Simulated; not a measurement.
# How far exchange reaches in KMnF₃

KMnF₃ (space group Pm3̄m, No. 221), a = 4.189 Å. The couplings belong to the antiferromagnetic state, computed with PBEsol+U (a plane-wave cutoff of 420 eV and 3 × 6 × 6 k-points for the magnetic cell of 10 atoms), with U = 4 eV on Mn d; the moments are 4.19 μB on Mn, counted near the atoms alone. They come from small turns of the moments, whose directions were held while everything else could respond. Energies follow E = −Σ J(ij) e(i)·e(j) over all i ≠ j (each pair enters twice) with unit vectors e; J > 0 favours parallel moments.

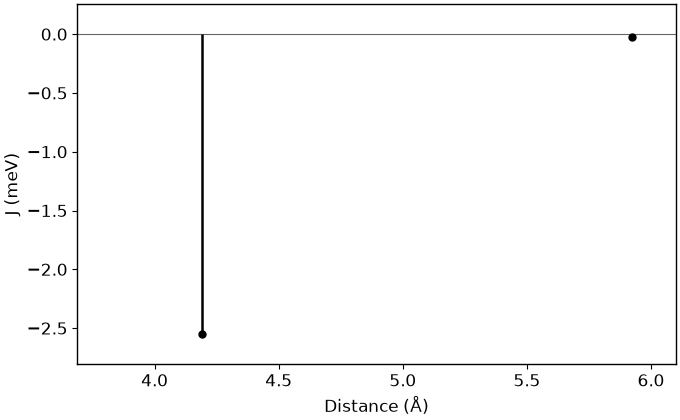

Pairs Mn–Mn at 4.19 Å (6 neighbours) have the strongest coupling: −2.55 meV, which favours antiparallel moments. No pair farther apart than 4.19 Å has more than a tenth of the largest coupling (pairs were taken out to 11.9 Å). As a check, the couplings were set against total energies of other collinear orders: the costliest of the three lies 29.0 meV a magnetic atom above this state in self-consistent runs, and 30.6 meV by the couplings. In experiment too, the crystal is an antiferromagnet.

Measured cost of the runs behind these results (PBEsol+U, spin-polarised, KMnF3, cutoff 420 eV), all on 4 threads of Arm Neoverse V1, shared host:

| run | atoms | k-mesh | wall time |
| --- | --- | --- | --- |
| SCF | 5 | 6×6×6 | 2.9 s |
| SCF | 10 | 6×3×6 | 6.2 s |
| SCF | 10 | 6×6×3 | 5.6 s |
| SCF, exchange couplings and bands, from a saved state | 10 | 3×6×6 | 84 s |

Each time is that of one step. Some steps read the files of earlier runs, which need not all be listed here.
